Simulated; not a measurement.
# BaTiO3 (Pm-3m): the cell at rest

Wanted: the relaxed cell of BaTiO3 (Pm-3m).

Calculated with an electronic-structure code; DFT PBEsol, scalar-relativistic, plane waves, PAW.

### 1. Set-up

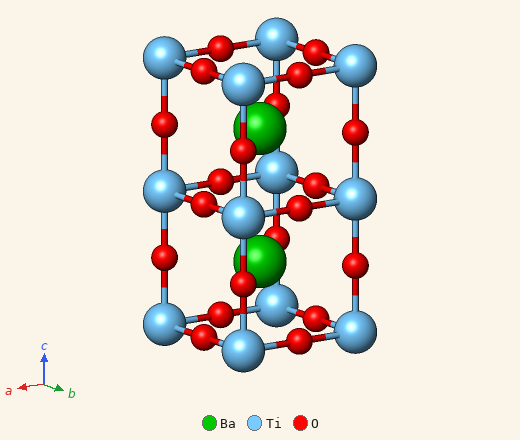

The starting structure, seen from a free direction (barium green, titanium blue, oxygen red). 1×1×2 cells are drawn. Some periodic images of atoms are drawn too.

### 2. Probe on a coarse mesh

A quick single point on a coarse mesh tells whether the cell has a gap and how far it is from rest, which sets the k mesh and smearing that follow.

input.yaml reads:

```yaml
crystal:
  lattice:
    - [4.006, 0.0, 0.0]
    - [0.0, 4.006, 0.0]
    - [0.0, 0.0, 4.006]
  atoms:
    - { symbol: Ba, position: [0.5, 0.5, 0.5] }
    - { symbol: Ti, position: [0.0, 0.0, 0.0] }
    - { symbol: O, position: [0.5, 0.0, 0.0] }
    - { symbol: O, position: [0.0, 0.5, 0.0] }
    - { symbol: O, position: [0.0, 0.0, 0.5] }
kpoints:
  mp_grid: { grid: [4, 4, 4] }
hamiltonian:
  xc: pbesol
scf:
  occupations: { method: gaussian, width: 0.1 }
output:
  forces: true
  stress: true
  eigenvalues: true
```

On the command line:

```
$ dft run input.yaml --threads 4 --pin off --max-ram 7168MiB --backend cpu --events-out ev --progress --plain --runs-dir out
```

Numbers of over 12 decimals in the logs are rounded to 6 here.

The program printed:

```text
Engine: dft, aarch64-unknown-linux-gnu
Pseudopotentials: kind: paw
Pseudopotential: Ba, paw, valence charge 10, recommended cutoff 420 eV (normal), Ba.paw
Pseudopotential: Ti, paw, valence charge 12, recommended cutoff 420 eV (normal), Ti.paw
Pseudopotential: O, paw, valence charge 6, recommended cutoff 420 eV (normal), O.paw
Functional definition: PBEsol
  exchange = pbesol_x
[...]
k-point 0: bands = [... 16 lower, 9.0017, 10.0184, 10.0184, 10.0184, 11.8685, 11.8685, 11.8685, 14.0922, ... 1 higher]
  k-point 1: bands = [... 16 lower, 8.5797, 8.9104, 9.6857, 9.6857, 11.9333, 12.8413, 12.8413, 14.0949, ... 1 higher]
  k-point 2: bands = [... 16 lower, 8.2909, 8.2909, 9.4446, 9.4446, 12.0009, 13.6309, 13.6309, 14.0973, ... 1 higher]
  k-point 9: bands = [... 16 lower, 7.7689, 10.1250, 10.1250, 10.1250, 14.3152, 14.3152, 14.3152, 16.8563, ... 1 higher]
[key lines of the parts left out:]
SCF converged after 6 iterations
Free energy (F): -10027.420293 eV
Fermi energy:    10.996831 eV
P = ⅓ Tr σ = -4.5664 GPa (-45.664 kbar)
```

Run time: 0.98 s. Hardware: 4 threads of Arm Neoverse N1, shared host; peak memory 0.34 GiB.

A gap read on the k-mesh alone can miss the band edges.

Numbers from this step:

- pressure: -4.566 GPa
- gap on the k-mesh: 1.743 eV
- volume per atom: 12.86 Å³
- direct gap on mesh: 1.850 eV

The coarse mesh shows a gap of 1.74 eV and a pressure of -4.6 GPa.

### 3. Bringing the structure to rest

Harmonic phonons are second derivatives at a point where the forces vanish, and they are wanted at zero stress, so atoms and cell are relaxed first.

input.yaml, the sections that differ from step 2:

```yaml
kpoints:
  mp_grid: { grid: [6, 6, 6] }
scf:
  occupations: { method: gaussian, width: 0.02 }
output:
  forces: true
  stress: true
  eigenvalues: true
  write_density: true
  write_potential: true
  elf: true
  volumetric_format: npy
relax:
  adjacent_minimum: "off"
  f_tol: 0.005
  max_steps: 80
  cell: { stress_tol: 0.05 }
# crystal, hamiltonian: as in step 2
```

The program printed:

```text
[...]
Crystal: 5 atoms, lattice volume = 64.288 Å³
Basis set: ecut = 420 eV, 1237 PW (Γ), exchange–correlation on 54×54×54 points (8 copies of the dense FFT grid, shifted against one another)
Bands: 25, of which v1, the nominal top of the filled ones, is band 20 counted from 1 (19 counted from 0)
Symmetry: 48 space group operations
[...]
k-points: 20 of 216
[...]
SCF iter   1: F=—  HF=-10027.471304 eV  |F-HF|=—  |Δ(HF+E_count)|=         —  Δρ=1.70e-2  dr2=1.62e-1  ethr=1.77e-3  ⟨swp⟩=6.3  Hψ=2513  notcnv=0
[...]
SCF iter   6: F=-10027.436897 eV  HF=-10027.436897 eV  |F-HF|=6.81e-9  |Δ(HF+E_count)|=   7.81e-8  Δρ=6.85e-6  dr2=2.44e-8  ethr=2.50e-10  ⟨swp⟩=13.8  Hψ=4170  notcnv=0
SCF 1 converged in 6 iterations: F = -10027.436897 eV  dr2 = 2.44e-8
  Residual-converged pass: ⟨swp⟩=1.0  Hψ=580  notcnv=0  max |occ|·‖R‖ = 7.1e-9 eV (tolerance 1.0e-8 eV)  dr2=2.44e-8  dr2_onsite=2.96e-9  max |Δocc| = 0.0e0
[...]
relax step   1: F+E_penalty+E_count = -10027.43689739 eV  Δ(F+E_penalty+E_count) = +0.000e0 eV  max|allowed force component| = 8.533e-30 eV/Å  Δτ_max = 0.0000 Å  P = -4.609 GPa  Ω = 64.288 Å³  (6 SCF iters, dr2 threshold 1.00e-7 eV, accepted)
Crystal: 5 atoms, lattice volume = 62.462 Å³
Basis set: ecut = 420 eV, 1213 PW (Γ), exchange–correlation on 54×54×54 points (8 copies of the dense FFT grid, shifted against one another)
[...]
iter 1 solved again at ethr=1.35e-5 eV; its pass at ethr=3.10e-3 eV (dr2=5.42e-3 eV) is discarded
[...]
SCF iter   6: F=-10027.468003 eV  HF=-10027.468003 eV  |F-HF|=6.37e-10  |Δ(HF+E_count)|=   1.36e-9  Δρ=1.67e-6  dr2=1.63e-9  ethr=8.11e-11  ⟨swp⟩=5.8  Hψ=3074  notcnv=0
SCF 2 converged in 6 iterations: F = -10027.468003 eV  dr2 = 1.63e-9
relax step   2: F+E_penalty+E_count = -10027.46800296 eV  Δ(F+E_penalty+E_count) = -3.111e-2 eV  max|allowed force component| = 1.473e-29 eV/Å  Δτ_max = 0.0000 Å  P = +0.465 GPa  Ω = 62.462 Å³  energy of the carried Pulay correction = +6.758e-3 eV  (6 SCF iters, dr2 threshold 5.00e-7 eV, accepted)
Crystal: 5 atoms, lattice volume = 62.625 Å³
[...]
SCF iter   6: F=-10027.467618 eV  HF=-10027.467618 eV  |F-HF|=0.00e0  |Δ(HF+E_count)|=  8.55e-11  Δρ=1.31e-7  dr2=8.04e-12  ethr=1.00e-12  ⟨swp⟩=4.8  Hψ=2751  notcnv=0
SCF 3 converged in 6 iterations: F = -10027.467618 eV  dr2 = 8.04e-12
relax step   3: F+E_penalty+E_count = -10027.46761779 eV  Δ(F+E_penalty+E_count) = +3.852e-4 eV  max|allowed force component| = 1.709e-29 eV/Å  Δτ_max = 0.0000 Å  P = -0.020 GPa  Ω = 62.625 Å³  energy of the carried Pulay correction = +6.147e-3 eV  (6 SCF iters, dr2 threshold 5.00e-7 eV, accepted)
[...]
relax step   4: F+E_penalty+E_count = -10027.46186955 eV  Δ(F+E_penalty+E_count) = +5.748e-3 eV  max|allowed force component| = 1.062e-29 eV/Å  Δτ_max = 0.0000 Å  P = -0.177 GPa  Ω = 62.625 Å³  stress off target by 1.77e-1 GPa  SCF on the basis re-selected at this cell (its energy is not comparable with the rows above)  (6 SCF iters)
[...]
relax step   5: F+E_penalty+E_count = -10027.46212892 eV  Δ(F+E_penalty+E_count) = -2.594e-4 eV  max|allowed force component| = 4.168e-29 eV/Å  Δτ_max = 0.0000 Å  P = -0.002 GPa  Ω = 62.565 Å³  energy of the carried Pulay correction = +2.262e-4 eV  (6 SCF iters, accepted)
[...]
SCF iter   8: F=-10027.461859 eV  HF=-10027.461859 eV  |F-HF|=0.00e0  |Δ(HF+E_count)|=    0.00e0  Δρ=7.11e-9  dr2=1.71e-14  ethr=1.00e-12  ⟨swp⟩=3.8  Hψ=1645  notcnv=0
SCF 6 converged in 8 iterations: F = -10027.461859 eV  dr2 = 1.71e-14
relax step   6: F+E_penalty+E_count = -10027.46185912 eV  Δ(F+E_penalty+E_count) = +2.698e-4 eV  max|allowed force component| = 1.104e-29 eV/Å  Δτ_max = 0.0000 Å  P = -0.006 GPa  Ω = 62.565 Å³  stress off target by 5.80e-3 GPa  SCF on the basis re-selected at this cell (its energy is not comparable with the rows above)  (8 SCF iters)
[...]
SCF converged after 8 iterations
Free energy (F): -10027.461859 eV
[...]
Internal energy: -10027.461859 eV  (E = F + TS)
E sigma→0 (E₀):  -10027.461859 eV
Fermi energy:    11.416676 eV
[...]
--- Stress (GPa, compression-positive) ---
       -0.005796      -0.000000      -0.000000
       -0.000000      -0.005796      -0.000000
        0.000000      -0.000000      -0.005796
  P = ⅓ Tr σ = -0.0058 GPa (-0.058 kbar)
--- Band table (eV; the first three rows and the last of 20) ---
  k-point 0: bands = [... 16 lower, 9.3390, 10.4317, 10.4317, 10.4317, 12.3243, 12.3243, 12.3243, 14.6876, ... 1 higher]
  k-point 1: bands = [... 16 lower, 9.1072, 9.7818, 10.2381, 10.2381, 12.3587, 12.8736, 12.8736, 14.6903, ... 1 higher]
  k-point 2: bands = [... 16 lower, 8.7332, 8.8939, 9.9527, 9.9527, 12.4298, 13.7658, 13.7658, 14.6937, ... 1 higher]
  k-point 19: bands = [... 16 lower, 8.1774, 10.5090, 10.5090, 10.5090, 14.8894, 14.8894, 14.8894, 17.3727, ... 1 higher]
--- Relaxed structure (4 steps of the walk, 4 accepted, 2 SCFs on fresh bases) ---
  F+E_penalty+E_count = -10027.46185912 eV   max|allowed force component| = 1.104e-29 eV/Å   (the final SCF, on the basis selected at the relaxed cell)
  cell:  # Å, volume = 62.5654 Å³
    - [3.969886, 0, 0]
    - [0, 3.969886, 0.0]
    - [0.0, 0.0, 3.969886]
  atoms:
    - { symbol: Ba, position: [0.500000, 0.500000, 0.500000] }
    - { symbol: Ti, position: [0, 0, 0] }
    - { symbol: O, position: [0.500000, 0, 0] }
    - { symbol: O, position: [0, 0.500000, 0] }
    - { symbol: O, position: [0, 0, 0.500000] }
```

The job ended after 9.1 s (4 threads; peak memory 0.4 GiB; 30 s of CPU time).

Relaxation path:

```
step  energy less that of the first step (eV)  largest force component (eV/Å)  pressure (GPa)  volume (Å³)
   1                                   0.0000                          0.0000           -4.61        64.29
   2                                  -0.0311                          0.0000            0.46        62.46
   3                                  -0.0307                          0.0000           -0.02        62.62
  4*                                  -0.0250                          0.0000           -0.18        62.62
   5                                  -0.0252                          0.0000            0.00        62.57
  6*                                  -0.0250                          0.0000           -0.01        62.57
```

Relaxation steps marked * repeat the geometry before them on a plane-wave basis chosen anew for their cell, so energy and pressure can jump there.

The run keeps the 48 symmetry operations that it works with, so distortions that break them were not tested.

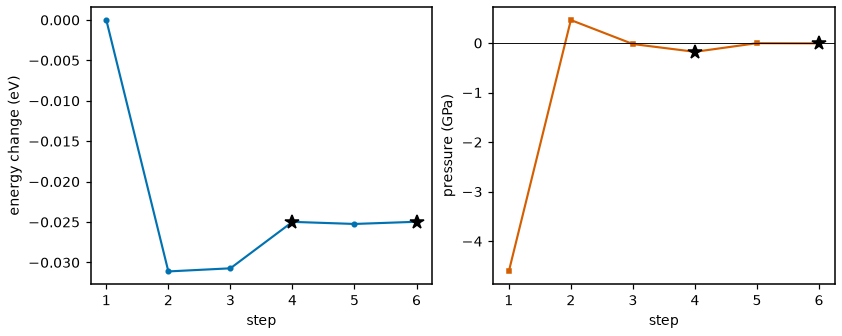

Energy and pressure along the relaxation. Stars mark steps on a basis chosen anew.

```
conventional cell, symmetrised  before  after  change
                         a (Å)   4.006  3.970  -0.9 %
                         b (Å)   4.006  3.970  -0.9 %
                         c (Å)   4.006  3.970  -0.9 %
              volume (Å³/atom)   12.86  12.51  -2.7 %
```

The relaxed structure:

```cif
data_structure
_symmetry_space_group_name_H-M 'P 1'
_symmetry_Int_Tables_number 1
_cell_length_a 3.9699
_cell_length_b 3.9699
_cell_length_c 3.9699
_cell_angle_alpha 90.000
_cell_angle_beta 90.000
_cell_angle_gamma 90.000
_cell_volume 62.57
loop_
_atom_site_label
_atom_site_type_symbol
_atom_site_fract_x
_atom_site_fract_y
_atom_site_fract_z
_atom_site_occupancy
Ba1 Ba 0.50000 0.50000 0.50000 1
Ti2 Ti 0.00000 0.00000 0.00000 1
O3 O 0.50000 0.00000 0.00000 1
O4 O 0.00000 0.50000 0.00000 1
O5 O 0.00000 0.00000 0.50000 1
```

This step gave:

- pressure: -0.005796 GPa
- gap on the k-mesh: 1.815 eV
- volume per atom: 12.51 Å³
- direct gap on mesh: 1.893 eV

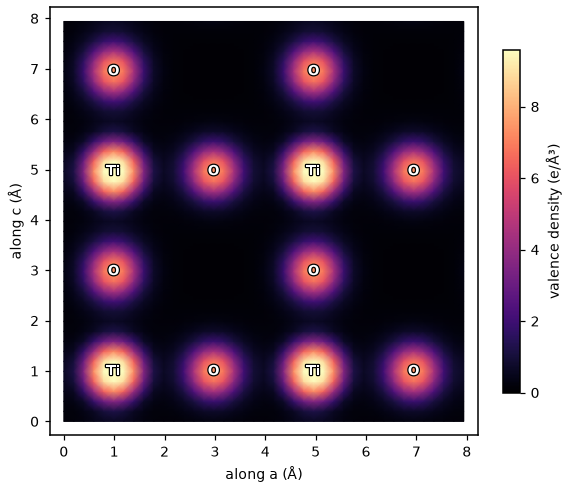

Valence density in the ac plane at fractional y = 1.000, with atoms of Ti and O within 0.2 Å of it. It is the smooth field of the valence electrons, not physical close to the nuclei. The map starts off the cell's origin, so that atoms lie inside it.

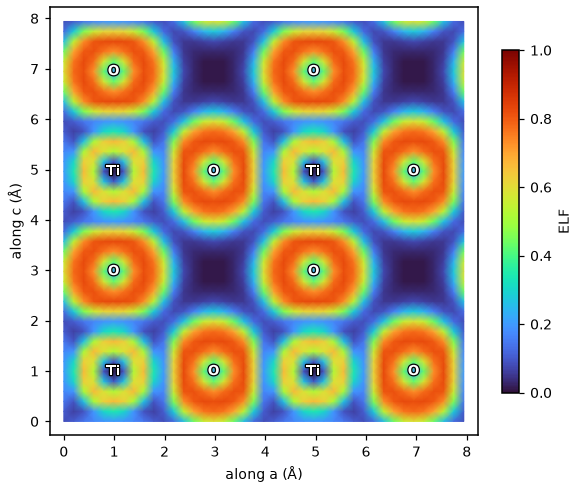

ELF in the ac plane at fractional y = 1.000, with atoms of Ti and O within 0.2 Å of it. It is the smooth field of the valence electrons, not physical close to the nuclei. The map starts off the cell's origin, so that atoms lie inside it.

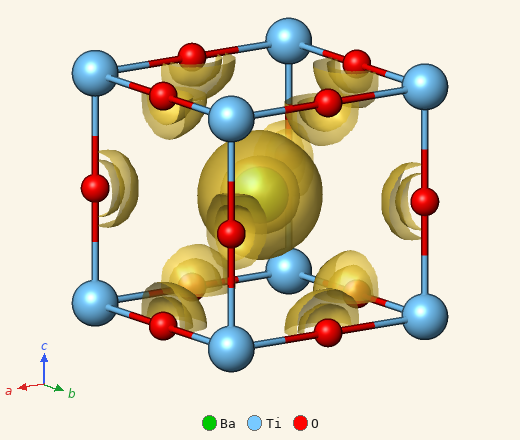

Surface of ELF = 0.8.

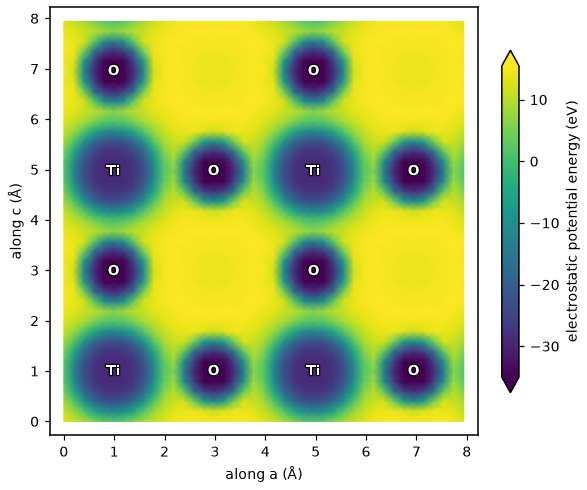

Electrostatic potential energy in the ac plane at fractional y = 1.000, with atoms of Ti and O within 0.2 Å of it. With pseudopotentials it is smooth inside the atoms' cores, unlike the true potential. The map starts off the cell's origin, so that atoms lie inside it.

In this step the volume went from 12.86 to 12.51 Å³/atom.

### 4. Relaxing to small forces for the phonons

Phonons need a cell at rest on their own settings, so the relaxation is repeated with tight tolerances on forces and stress, using the mesh and the filling of the phonon run that follows.

input.yaml reads:

```yaml
crystal:
  lattice:
    - [3.9698861529, 0.0, 0.0]
    - [0.0, 3.9698861529, 0.0]
    - [0.0, 0.0, 3.9698861529]
  atoms:
    - { symbol: Ba, position: [0.5, 0.5, 0.5] }
    - { symbol: Ti, position: [0.0, 0.0, 0.0] }
    - { symbol: O, position: [0.5, 0.0, 0.0] }
    - { symbol: O, position: [0.0, 0.5, 0.0] }
    - { symbol: O, position: [0.0, 0.0, 0.5] }
kpoints:
  mp_grid: { grid: [8, 8, 8] }
hamiltonian:
  xc: pbesol
scf:
  occupations: { method: fixed }
output:
  forces: true
  stress: true
  eigenvalues: true
relax:
  adjacent_minimum: "off"
  f_tol: 0.001
  max_steps: 60
  cell: { stress_tol: 0.01 }
```

The program printed:

```text
[...]
Crystal: 5 atoms, lattice volume = 62.565 Å³
Basis set: ecut = 420 eV, 1237 PW (Γ), exchange–correlation on 54×54×54 points (8 copies of the dense FFT grid, shifted against one another)
Bands: 25, of which v1, the nominal top of the filled ones, is band 20 counted from 1 (19 counted from 0)
Symmetry: 48 space group operations
[...]
k-points: 35 of 512
[...]
--- Relaxed structure (1 steps of the walk, 1 accepted, 1 SCFs on fresh bases) ---
[...]
cell:  # Å, volume = 62.5654 Å³
    - [3.9698861529, 0.0, 0.0]
    - [0.0, 3.9698861529, 0.0]
    - [0.0, 0.0, 3.9698861529]
  atoms:
    - { symbol: Ba, position: [0.5, 0.5, 0.5] }
    - { symbol: Ti, position: [0.0, 0.0, 0.0] }
    - { symbol: O, position: [0.5, 0.0, 0.0] }
    - { symbol: O, position: [0.0, 0.5, 0.0] }
    - { symbol: O, position: [0.0, 0.0, 0.5] }
[key lines of the parts left out:]
SCF converged after 9 iterations
Free energy (F): -10027.462518 eV
Fermi energy:    10.508797 eV
P = ⅓ Tr σ = -0.0080 GPa (-0.080 kbar)
```

It took 4.4 s on 4 threads; peak memory 0.41 GiB.

Little changed from the start: no atom moved by 0.005 Å and no cell edge by 0.1 %.

Numbers from this step:

```
pressure           : -0.008012 GPa
gap on the k-mesh  : 1.816 eV
direct gap on mesh : 1.894 eV
```

The forces vanish by symmetry and the pressure is -0.008 GPa, within the tolerances set. The cell now holds 12.51 Å³/atom.

### 5. Summary of results

```yaml
space_group_after_relaxation_within_0p01_a: Pm-3m
lattice_constant_a: 3.970 Å
lattice_constant_b: 3.970 Å
lattice_constant_c: 3.970 Å
volume_per_atom: 12.5 Å³
gap_on_the_k_mesh: 1.82 eV
```

What this shows: The forces vanish by symmetry and the pressure is -0.008 GPa, within the tolerances set. The cell now holds 12.51 Å³/atom. The relaxation keeps the symmetry of its start, so it says nothing on stability against lower symmetry. Spin-orbit coupling is left out, which can matter for the heavy elements here.

[Logs are printed without paths, hosts, clocks, repeated set-up lines and the standing remarks that a program may print on its own settings, such as how far it seeks lower states.]

[Hosts, paths, dates, database ids (printed as entryN), source tags and the programs' standing remarks are cut or masked in the printed files.]
